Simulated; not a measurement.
# Single-point calculation of Cu

System: Cu (Cmcm, 2 atoms in the cell).
Method: DFT PBEsol, scalar-relativistic, plane waves, PAW, no spin polarisation.

The structure derives from a Materials Project entry.

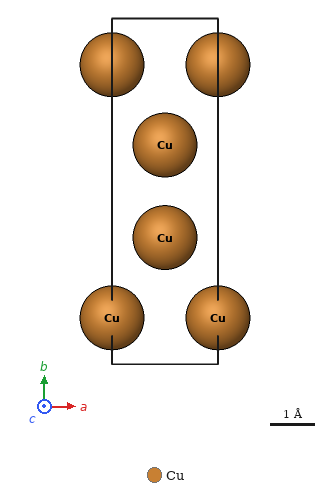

**Figure 1.** The input geometry (spheres-only view of the cell 2 times as large as that of the calculation, set on its symmetry axes, along the c axis).

Results in brief:

- outcome: converged
- space group (tolerance 0.01 Å): Cmcm (63)
- electrons treated: 38
- free energy: −13177.2124 eV
- Fermi energy: 16.257 eV
- gap on the k-point mesh: none (metallic)
- pressure: −1.67 GPa
- largest force (length of the vector): 0.012 eV/Å
- hardware: 4 threads of Intel Xeon @ 2.50GHz (Skylake/Cascade Lake), 189 GiB of memory available, shared host
- wall time: 7.3 s (CPU time 8.3 s)
- peak memory: 0.38 GiB

Input:
```yaml
crystal:
  lattice:
    - [1.21846369, -3.9763780104, 0.0]
    - [1.21846369, 3.9763780104, 0.0]
    - [0.0, 0.0, 2.4754955235]
  atoms:
    - { symbol: Cu, position: [0.13386665, 0.86613335, 0.25] }
    - { symbol: Cu, position: [0.86613335, 0.13386665, 0.75] }
basis:
  ecutwfc: 520.0
kpoints:
  mp_grid: { grid: [8, 8, 8] }
hamiltonian:
  xc: pbesol
scf:
  occupations: { method: gaussian, width: 0.1 }
output:
  forces: true
  stress: true
  eigenvalues: true
```

Run as:
```bash
dft run input.yaml --threads 4 --pin off --max-ram 8192MiB --backend cpu --events-out ev --progress --plain --runs-dir out
```

What the program printed:
```
Engine: dft, x86_64-unknown-linux-gnu
Pseudopotentials: kind: paw
Pseudopotential: Cu, paw, valence charge 19, recommended cutoff 420 eV (normal), Cu.paw
Functional definition: PBEsol
  exchange = pbesol_x
  correlation = pbesol_c
Crystal: 2 atoms, lattice volume = 23.988 Å³
Basis set: ecut = 520 eV, 655 PW (Γ), exchange–correlation on 64×64×40 points (8 copies of the dense FFT grid, shifted against one another)
Bands: 23, of which v1, the nominal top of the filled ones, is band 19 counted from 1 (18 counted from 0)
Symmetry: 8 space group operations
Space group: Cmcm (ITA 63), of the structure as read, at distance tolerance 2.9e-5 Å
k-points: 105 of 512
Non-local potential: Cu, projectors of the file, l = 0: 3, l = 1: 2, l = 2: 3, l = 3: 1
PAW form: soft (Blöchl's): semilocal exchange-correlation on the pseudo side does not see the compensation charge
PAW frozen core: Cu, regenerated for the run's functional, and the local potential with it (the file was generated under x = pbe(κ = 0.804, μ = 0.2195149727645171), c = pbe(β = 0.06672455060314922))
PAW one-centre angular grid: Cu, 590 points (default); XC on 64 Gauss nodes
Initial density: superposition of atomic densities (neutral atoms: chi_scale 0, normalization atom), corrected by the library's trained network
Initial wavefunctions: pseudopotential atomic-orbital guess
Functional: x = pbesol(κ = 0.804, μ = 0.12345679012345678), c = pbesol(β = 0.046)
SCF iter   1: F=—  HF=-13177.228457 eV  |F-HF|=—  |Δ(HF+E_count)|=         —  Δρ=2.30e-2  dr2=6.65e-2  ethr=1.77e-3  ⟨swp⟩=5.2  Hψ=8919  notcnv=0
preconditioner: auto → none  [metal: Δε(μ)=0.012 eV  Ē_g=10.431 eV  σ=0.100 eV  W_gap=0.07  n_scr=8 (ndim 8)  ℏωp=35.6 eV  f_vac=0.000  D(μ)=1.16/eV (n_scr^D=8)  sad-step TF]
SCF iter   2: F=—  HF=-13177.213391 eV  |F-HF|=—  |Δ(HF+E_count)|=   1.51e-2  Δρ=5.11e-3  dr2=3.84e-3  ethr=1.75e-4  ⟨swp⟩=2.4  Hψ=4487  notcnv=0  defer=20
SCF iter   3: F=—  HF=-13177.212534 eV  |F-HF|=—  |Δ(HF+E_count)|=   8.57e-4  Δρ=1.44e-3  dr2=3.06e-4  ethr=1.01e-5  ⟨swp⟩=1.1  Hψ=2432  notcnv=0  defer=20
SCF iter   4: F=—  HF=-13177.212448 eV  |F-HF|=—  |Δ(HF+E_count)|=   8.59e-5  Δρ=2.49e-4  dr2=4.33e-5  ethr=8.04e-7  ⟨swp⟩=2.0  Hψ=3431  notcnv=0  defer=20
SCF iter   5: F=—  HF=-13177.212433 eV  |F-HF|=—  |Δ(HF+E_count)|=   1.48e-5  Δρ=7.36e-5  dr2=2.66e-7  ethr=1.14e-7  ⟨swp⟩=2.0  Hψ=3424  notcnv=0  defer=20
SCF iter   6: F=-13177.212434 eV  HF=-13177.212434 eV  |F-HF|=3.93e-8  |Δ(HF+E_count)|=   7.45e-7  Δρ=1.26e-5  dr2=1.53e-8  ethr=2.63e-10  ⟨swp⟩=5.9  Hψ=10759  notcnv=0
SCF 1 converged in 6 iterations: F = -13177.212434 eV  dr2 = 1.53e-8
  greatest PAW one-centre occupation: 1.000 electrons in one spin orbital (limit 2), on the Cu atom at site 1 (counted from 0), in its partial waves of l = 0
```

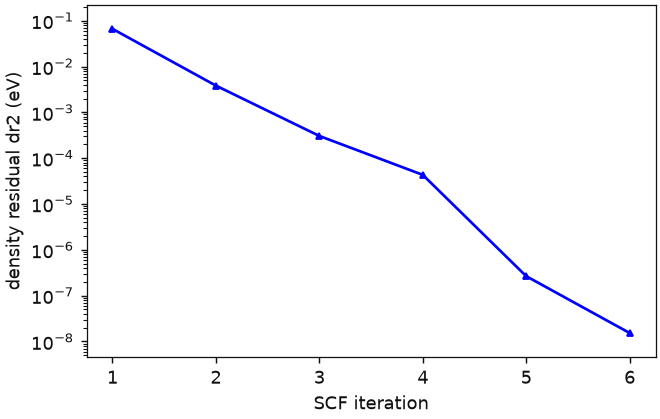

**Figure 2.** Convergence of the self-consistent field: density residual dr2 against the SCF iteration. The residual falls at every step.

```
SCF converged after 6 iterations
Free energy (F): -13177.212434 eV
Harris-Foulkes:  -13177.212434 eV  (|F-HF|=3.93e-8)
Internal energy: -13177.206882 eV  (E = F + TS)
E sigma→0 (E₀):  -13177.209658 eV
Entropy (-TS):   -0.005552 eV (-2.776 meV/atom)
Fermi energy:    16.256840 eV
--- Per-component energies (eV) ---
  E_band       = -736.085985
  E_kinetic    = 600.714735
  E_local      = -8262.417733  (includes V_loc(G=0)·N_el)
  E_nonlocal   = 784.629563
  E_hartree    = 3636.425724
  E_xc         = -178.007156
  E_vxc        = -230.724364  (∫ρ·V_xc dr)
  E_paw        = -3253.842626  (= ΣΔE_a)
  E_vpaw       = -901.150547  (= ΣTr[D̂ρ^β])
  E_aug_tail   = 0.000234  (compensation charges beyond the density's cutoff)
  E_ewald      = -6505.122028
  E_core_change = 0.412404  (= ΣΔE_core)
  E_smearing   = -0.005552  (= −TS)
  E_closure    = -0.000000  (closes the sum)
  Σ components = -13177.212434   (vs F -13177.212434, Δ=0.00e0)
--- Forces (eV/Å), atoms counted from 1 ---
  atom   1  Cu     0.00000000    -0.01228678    -0.00000000
  atom   2  Cu     0.00000000     0.01228678     0.00000000
  max |Σ_I F_I| component: 1.73e-18 eV/Å
--- Stress (GPa, compression-positive) ---
       -0.643864      -0.000000       0.000000
       -0.000000      -2.155106       0.000000
        0.000000       0.000000      -2.221771
  P = ⅓ Tr σ = -1.6736 GPa (-16.736 kbar)
--- Band table (eV; the first three rows and the last of 105) ---
  k-point 0: bands = ["-96.0329", "-96.0145", "-53.6209", "-53.5412", "-53.5037", "-53.4962", "-53.4749", "-53.4613", "6.9126", "11.2546", "12.0363", "12.5223", "13.2305", "13.4964", "13.9414", "14.2547", "14.4477", "14.5889", "14.8313", "16.1172", "21.0209", "30.9016", "34.5285"]
  k-point 1: bands = ["-96.0311", "-96.0141", "-53.6151", "-53.5520", "-53.5173", "-53.4998", "-53.4735", "-53.4608", "7.3166", "11.4869", "12.0837", "12.5651", "13.1399", "13.5697", "13.9034", "14.1106", "14.1211", "14.5096", "14.5538", "17.2889", "21.1568", "27.5092", "35.0233"]
  k-point 2: bands = ["-96.0265", "-96.0135", "-53.5991", "-53.5773", "-53.5507", "-53.5106", "-53.4697", "-53.4600", "8.4741", "11.9793", "12.2181", "12.5452", "12.9561", "13.3176", "13.7747", "13.8560", "14.0677", "14.5171", "14.5676", "19.3118", "21.5903", "23.0695", "32.0690"]
  k-point 104: bands = ["-96.0163", "-96.0163", "-53.6307", "-53.6307", "-53.5257", "-53.5257", "-53.4617", "-53.4617", "11.1672", "11.1672", "12.6454", "12.6454", "13.8043", "13.8043", "14.2909", "14.2909", "14.7115", "14.7115", "15.2234", "15.2234", "19.9166", "19.9166", "34.0513"]
```

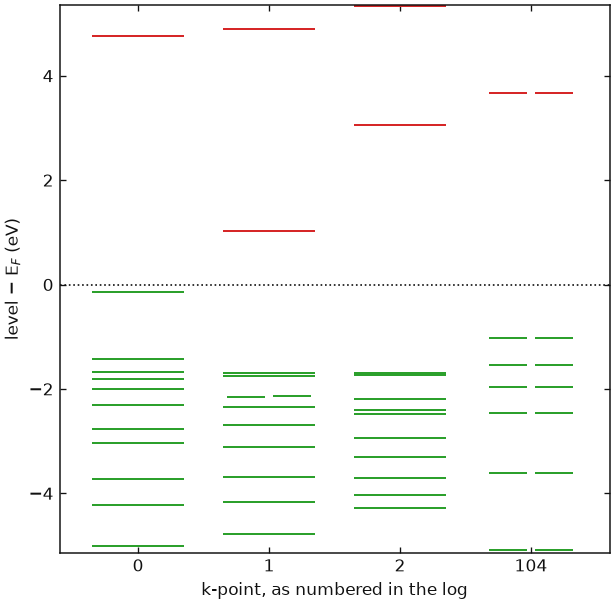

**Figure 3.** Kohn–Sham levels near the Fermi level (dotted) at the few k-points that the log prints; levels within 0.02 eV of each other stand side by side. The system is metallic on the full mesh.
